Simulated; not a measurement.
# Structure of OsCl₄

OsCl₄ (space group Cmmm, No. 65); a = 8.095 Å, b = 8.738 Å and c = 3.578 Å. Cell and atoms were relaxed with PBEsol.

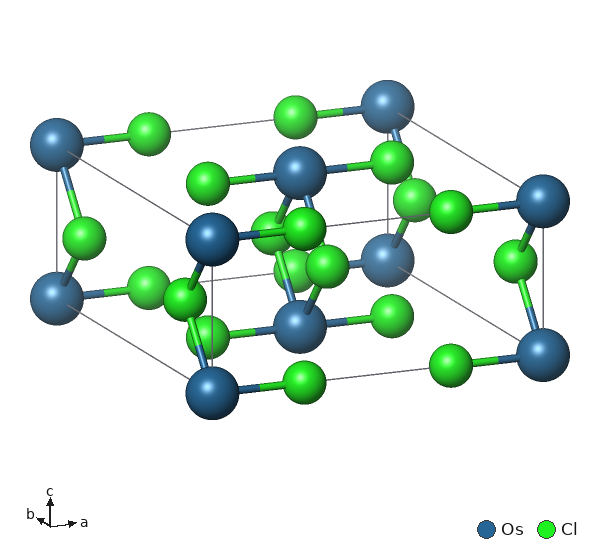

The picture shows more atoms than one cell owns: a corner is shared by eight cells, an edge by four and a face by two. That gives:

| element | place | drawn | share of each | atoms |
| --- | --- | --- | --- | --- |
| Os | at a corner | 8 | 1/8 | 1 |
| Os | on a face | 2 | 1/2 | 1 |
| Cl | on an edge | 8 | 1/4 | 2 |
| Cl | on a face | 8 | 1/2 | 4 |
| Cl | inside | 2 | 1 | 2 |

So the cell holds 2 Os and 8 Cl, which is two formula units of OsCl₄.

Its volume is 253.07 Å³ and the atoms in it weigh 664.06 u, so the density is 664.06 × 1.6605 / 253.07 = 4.36 g/cm³.

The structure is taken as given: this run doesn't tell whether it is the form that the compound takes at room conditions.

Run time: 2.9 min on 1 thread of Intel Xeon Platinum 8488C (Sapphire Rapids), shared host (cell relaxation, PBEsol, spin-polarised, OsCl4, 5 atoms, k-mesh 7×7×11, cutoff 420 eV).
